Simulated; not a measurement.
# H₄SSeSi: a spread of methods and bases, part 2 of 2

Gaussian basis; the settings change from run to run. The steps go on from the part before.

## Step 7: B3LYP5/ANO-RCC-VTZP

Set apart from the defaults: charge +1, multiplicity 2, high accuracy.

in.yaml

```yaml
crystal:
  periodic: [false, false, false]
  atoms:
    - {symbol: S, position_ang: [-2.020096, 0.111597, -0.527617]}
    - {symbol: Si, position_ang: [-0.098678, 0.366780, 0.350742]}
    - {symbol: Se, position_ang: [1.054101, -1.593248, 0.187089]}
    - {symbol: H, position_ang: [-1.537079, -0.224272, -1.736418]}
    - {symbol: H, position_ang: [0.704156, 1.429370, -0.302978]}
    - {symbol: H, position_ang: [-0.394075, 0.748054, 1.752337]}
    - {symbol: H, position_ang: [2.352971, -0.906281, 0.231044]}
basis:
  gaussian: {orbitals: ANO-RCC-VTZP}
total_charge: 1
magnetization: {spin_polarized: true, initial_magnetization: 1}
hamiltonian: {xc: {name: B3LYP5}}
accuracy: high
output: {forces: true}
```

Started as:

```
$ dft run in.yaml --threads 2 --pin off --events-out ev --progress --plain --max-ram 4352MiB
```

What it wrote:

```text
Functional definition: B3LYP5
  name "B3LYP5"
  cite "Stephens, Devlin, Chabalowski & Frisch, J. Phys. Chem. 98, 11623 (1994) doi:10.1021/j100096a001"
  cite "Becke, Phys. Rev. A 38, 3098 (1988) doi:10.1103/PhysRevA.38.3098"
  cite "Lee, Yang & Parr, Phys. Rev. B 37, 785 (1988) doi:10.1103/PhysRevB.37.785"
  cite "Vosko, Wilk & Nusair, Can. J. Phys. 58, 1200 (1980) doi:10.1139/p80-159"
  parameter a0 = 0.2
  parameter ax = 0.72
  parameter ac = 0.81
  exchange = (1 - a0 - ax)*slater_x + ax*b88_x + a0*exact_x
  correlation = (1 - ac)*vwn5_c + ac*lyp_c
3070 factors; integrals over basis functions are off by at most 4.3e-9 eV
mean field evaluation 1: about -84930.4668 eV, gradient 2.1e1 eV
mean field evaluation 2: about -84922.1689 eV, gradient 3.8e1 eV
mean field evaluation 4: about -84933.5921 eV, gradient 3.6e0 eV
mean field evaluation 8: about -84933.7812 eV, gradient 5.2e-1 eV
mean field evaluation 16: about -84933.7837 eV, gradient 8.1e-4 eV
mean field evaluation 32: about -84933.0587 eV, gradient 6.5e0 eV
mean field -84933.78365371 eV, -3121.2589790875 hartree, gradient 5.7e-8 eV, S^2 0.755440; 3 other end points of the search recorded, 0 dependent functions left out
the calculation of the forces begins
reference -84933.78370003 eV, -3121.2589807897 hartree; 34, 33 occupied and 133, 134 virtual orbitals, 3070 factors
Total energy: -84933.78370003 eV, -3121.2589807897 hartree
Relativity: scalar
Atom 0 at    -2.020096     0.111597    -0.527617 Å, force    -0.132376    -0.200983    -0.190001 eV/Å
Atom 1 at    -0.098678     0.366780     0.350742 Å, force    -0.412520     1.388294     0.620426 eV/Å
Atom 2 at     1.054101    -1.593248     0.187089 Å, force     0.193300    -0.796379     0.079097 eV/Å
Atom 3 at    -1.537079    -0.224272    -1.736418 Å, force    -0.051166     0.019806    -0.221350 eV/Å
Atom 4 at     0.704156     1.429370    -0.302978 Å, force     0.047013    -0.223942    -0.143570 eV/Å
Atom 5 at    -0.394075     0.748054     1.752337 Å, force     0.157337    -0.269604    -0.019148 eV/Å
Atom 6 at     2.352971    -0.906281     0.231044 Å, force     0.198411     0.082808    -0.125453 eV/Å
Dipole moment:     0.164446     0.220841    -0.087457 e Å
```

It took 4.3 min on 2 threads of Arm Neoverse V1, shared host; peak memory 1.2 GiB.

Largest force 1.576 eV/Å, ⟨S²⟩ 0.755.

## Step 8: BHLYP/aug-pcseg-2

in.yaml, as its differences from that of step 7:

```diff
@@ -11,7 +11,4 @@
 basis:
-  gaussian: {orbitals: ANO-RCC-VTZP}
-total_charge: 1
-magnetization: {spin_polarized: true, initial_magnetization: 1}
-hamiltonian: {xc: {name: B3LYP5}}
-accuracy: high
+  gaussian: {orbitals: aug-pcseg-2}
+hamiltonian: {xc: {name: BHLYP}}
 output: {forces: true}
```

Same command.

What it wrote:

```text
Functional definition: BHLYP
  name "BHLYP"
  cite "Becke, J. Chem. Phys. 98, 1372 (1993) doi:10.1063/1.464304"
  cite "Becke, Phys. Rev. A 38, 3098 (1988) doi:10.1103/PhysRevA.38.3098"
  cite "Lee, Yang & Parr, Phys. Rev. B 37, 785 (1988) doi:10.1103/PhysRevB.37.785"
  parameter a = 0.5
  exchange = (1 - a)*b88_x + a*exact_x
  correlation = lyp_c
1462 factors; their error is unknown
mean field evaluation 1: about -84129.1892 eV, gradient 1.3e1 eV
mean field evaluation 2: about -84129.6464 eV, gradient 7.8e0 eV
mean field evaluation 4: about -84129.7925 eV, gradient 3.4e-1 eV
mean field evaluation 8: about -84130.7681 eV, gradient 6.2e-1 eV
mean field evaluation 16: about -84130.7683 eV, gradient 1.8e-5 eV
mean field -84130.76833292 eV, -3091.7487103518 hartree, gradient 1.8e-5 eV, S^2 0.000000; 0 other end points of the search recorded, 0 dependent functions left out
the calculation of the forces begins
reference -84130.76854012 eV, -3091.7487179663 hartree; 34, 34 occupied and 217, 217 virtual orbitals, 1462 factors
Total energy: -84130.76854012 eV, -3091.7487179663 hartree
Atom 0 at    -2.020096     0.111597    -0.527617 Å, force     0.145217    -0.053453    -0.289871 eV/Å
Atom 1 at    -0.098678     0.366780     0.350742 Å, force     0.030512     0.295296     0.183957 eV/Å
Atom 2 at     1.054101    -1.593248     0.187089 Å, force     0.232124     0.117621     0.015100 eV/Å
Atom 3 at    -1.537079    -0.224272    -1.736418 Å, force    -0.160264     0.064924     0.232040 eV/Å
Atom 4 at     0.704156     1.429370    -0.302978 Å, force    -0.167137    -0.213085     0.124384 eV/Å
Atom 5 at    -0.394075     0.748054     1.752337 Å, force     0.082447    -0.075761    -0.263552 eV/Å
Atom 6 at     2.352971    -0.906281     0.231044 Å, force    -0.162900    -0.135542    -0.002058 eV/Å
Dipole moment:     0.200991     0.149817    -0.076509 e Å
```

Wall time 11 s (2 threads of Arm Neoverse V1, shared host); peak memory 0.81 GiB.

Largest force 0.349 eV/Å, dipole 1.26 D.

## Step 9: CAM-B3LYP/aug-cc-pVDZ

Options: D3(BJ) with three-body dispersion.

in.yaml, as its differences from that of step 8:

```diff
@@ -11,4 +11,4 @@
 basis:
-  gaussian: {orbitals: aug-pcseg-2}
-hamiltonian: {xc: {name: BHLYP}}
+  gaussian: {orbitals: aug-cc-pVDZ}
+hamiltonian: {xc: {name: CAM-B3LYP}, dispersion: d3bjatm}
 output: {forces: true}
```

The command is unchanged.

What it wrote:

```text
Functional definition: CAM-B3LYP
  name "CAM-B3LYP"
  cite "Yanai, Tew & Handy, Chem. Phys. Lett. 393, 51 (2004) doi:10.1016/j.cplett.2004.06.011"
  cite "Iikura, Tsuneda, Yanai & Hirao, J. Chem. Phys. 115, 3540 (2001) doi:10.1063/1.1383587"
  cite "Becke, Phys. Rev. A 38, 3098 (1988) doi:10.1103/PhysRevA.38.3098"
  cite "Lee, Yang & Parr, Phys. Rev. B 37, 785 (1988) doi:10.1103/PhysRevB.37.785"
  cite "Vosko, Wilk & Nusair, Can. J. Phys. 58, 1200 (1980) doi:10.1139/p80-159"
  parameter alpha = 0.19
  parameter beta = 0.46
  parameter omega = 0.33/bohr
  parameter ac = 0.81
  # Exact exchange under (alpha + beta erf(omega r))/r, Becke's under what is left of 1/r.
  exchange = (1 - alpha - beta)*b88_x + beta*b88_x_sr(omega) + alpha*exact_x + beta*exact_x_lr(omega)
  correlation = (1 - ac)*vwn5_c + ac*lyp_c
1304 factors; integrals over basis functions are off by at most 1.2e-3 eV
524 factors; integrals over basis functions are off by at most 1.7e-5 eV
mean field evaluation 1: about -84131.5290 eV, gradient 1.3e1 eV
mean field evaluation 2: about -84131.9309 eV, gradient 8.1e0 eV
mean field evaluation 4: about -84132.1117 eV, gradient 3.6e-1 eV
mean field evaluation 8: about -84132.1234 eV, gradient 6.8e-3 eV
mean field -84132.12338682 eV, -3091.7985076642 hartree, gradient 2.7e-5 eV, S^2 0.000000; 0 other end points of the search recorded, 0 dependent functions left out
the calculation of the forces begins
reference -84132.12354027 eV, -3091.7985133035 hartree; 34, 34 occupied and 92, 92 virtual orbitals, 1304 factors
Total energy: -84132.29908660 eV, -3091.8049645121 hartree
Atom 0 at    -2.020096     0.111597    -0.527617 Å, force    -0.424759     0.011907     0.016031 eV/Å
Atom 1 at    -0.098678     0.366780     0.350742 Å, force     0.206425     0.230915     0.224696 eV/Å
Atom 2 at     1.054101    -1.593248     0.187089 Å, force     0.073849    -0.224387    -0.015644 eV/Å
Atom 3 at    -1.537079    -0.224272    -1.736418 Å, force     0.036701    -0.071612    -0.256262 eV/Å
Atom 4 at     0.704156     1.429370    -0.302978 Å, force     0.029636     0.042551    -0.053670 eV/Å
Atom 5 at    -0.394075     0.748054     1.752337 Å, force    -0.000530     0.003127     0.083664 eV/Å
Atom 6 at     2.352971    -0.906281     0.231044 Å, force     0.078678     0.007499     0.001183 eV/Å
Dipole moment:     0.211359     0.156450    -0.076819 e Å
```

Wall time 5.5 s (2 threads of Arm Neoverse V1, shared host); peak memory 0.4 GiB.

Largest force 0.425 eV/Å, dipole 1.32 D.

## Step 10: LC-wPBE/def2-SVP

Options: multiplicity 3, a point charge of -1.00 e beside it.

in.yaml, as its differences from that of step 9:

```diff
@@ -11,4 +11,4 @@
 basis:
-  gaussian: {orbitals: aug-cc-pVDZ}
-hamiltonian: {xc: {name: CAM-B3LYP}, dispersion: d3bjatm}
-output: {forces: true}
+  gaussian: {orbitals: def2-SVP, point_charges: [{charge: -1.00, position_ang: [5.943, -0.903, -0.484]}]}
+magnetization: {spin_polarized: true, initial_magnetization: 2}
+hamiltonian: {xc: {name: LC-wPBE}}
```

Launched as before.

What it wrote:

```text
Functional definition: LC-wPBE
  name "LC-wPBE"
  cite "Vydrov & Scuseria, J. Chem. Phys. 125, 234109 (2006) doi:10.1063/1.2409292"
  cite "Heyd & Scuseria, J. Chem. Phys. 120, 7274 (2004) doi:10.1063/1.1668634"
  cite "Ernzerhof & Perdew, J. Chem. Phys. 109, 3313 (1998) doi:10.1063/1.476928"
  cite "Perdew, Burke & Ernzerhof, Phys. Rev. Lett. 77, 3865 (1996) doi:10.1103/PhysRevLett.77.3865"
  parent pbe
  parameter omega = 0.4/bohr
  exchange = pbe_x_sr(omega) + exact_x_lr(omega)
  correlation = pbe_c
979 factors; their error is unknown
323 factors; integrals over basis functions are off by at most 1.6e-5 eV
mean field evaluation 1: about -84093.6129 eV, gradient 1.5e1 eV
mean field evaluation 2: about -84094.7571 eV, gradient 1.1e1 eV
mean field evaluation 4: about -84095.4908 eV, gradient 1.1e0 eV
mean field evaluation 8: about -84095.6002 eV, gradient 2.6e-1 eV
mean field evaluation 16: about -84095.4766 eV, gradient 1.7e-2 eV
mean field evaluation 32: about -84095.4767 eV, gradient 8.8e-5 eV
mean field -84095.47666100 eV, -3090.4517653303 hartree, gradient 2.3e-5 eV, S^2 2.010296; 6 other end points of the search recorded, 0 dependent functions left out
reference -84095.47666100 eV, -3090.4517653305 hartree; 35, 33 occupied and 53, 55 virtual orbitals, 979 factors
Total energy: -84095.47666100 eV, -3090.4517653305 hartree
```

Run time: 8.5 s. Hardware: 2 threads of Arm Neoverse V1, shared host; peak memory 0.28 GiB.

⟨S²⟩ 2.010.

## Step 11: The runs in one table

```csv
level,charge,multiplicity,geometry,functions,energy (eV),time
B2GP-PLYP/x2c-TZVPPall,0,1,relaxed,188,-84922.845,15 s
B97/def2-SVPD,0,1,relaxed,124,-84109.983,3.8 s
SVWN5/STO-3G,0,1,relaxed,40,-83021.111,0.55 s
B3LYP/x2c-TZVPPall,-1,2,relaxed,188,-84948.470,26 s
CAM-B3LYP/aug-cc-pVTZ,0,1,relaxed,251,-84135.026,14 s
B3LYP5/ANO-RCC-VTZP,1,2,relaxed,167,-84933.784,4.3 min
BHLYP/aug-pcseg-2,0,1,relaxed,251,-84130.769,11 s
CAM-B3LYP/aug-cc-pVDZ,0,1,relaxed,126,-84132.299,5.5 s
LC-wPBE/def2-SVP,0,3,"relaxed, point charge",88,-84095.477,8.5 s
```

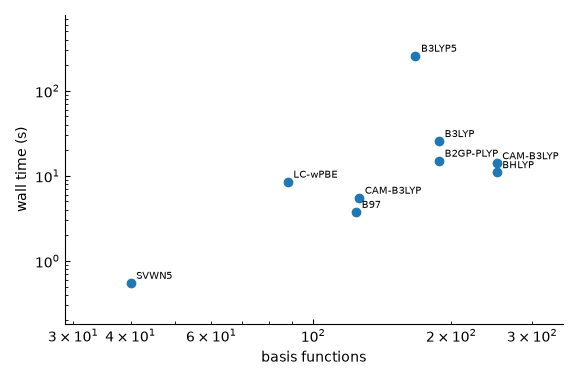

Wall time against the number of basis functions (shared host).

## Step 12: Outcome

This closing draws on all 2 parts.

```
                                         quantity                         value
                                             runs                             9
                                         quickest          SVWN5/STO-3G, 0.55 s
                                          slowest  B3LYP5/ANO-RCC-VTZP, 4.3 min
spread of total energies, same state and geometry                     1901.7 eV
                  dipole, same state and geometry                1.16 to 2.11 D
```

What this shows: Run time spans a factor of 468, from SVWN5/STO-3G to B3LYP5/ANO-RCC-VTZP. The jobs differ in tasks and options as well as level. Total energies at one charge and spin differ by 1902 eV between levels, so only differences within one level mean anything. Some of these runs are scalar-relativistic and others not, which shifts the totals of all-electron atoms past neon by eV; core potentials, where a basis has them, take the core out of the total altogether. At the PBE0-D4/def2-TZVP geometry and in the same state, runs without warnings or point charges leave forces up to 0.78 eV/Å (SVWN5/STO-3G). At that geometry and state the dipole changes by 82 % between the lowest and highest value.
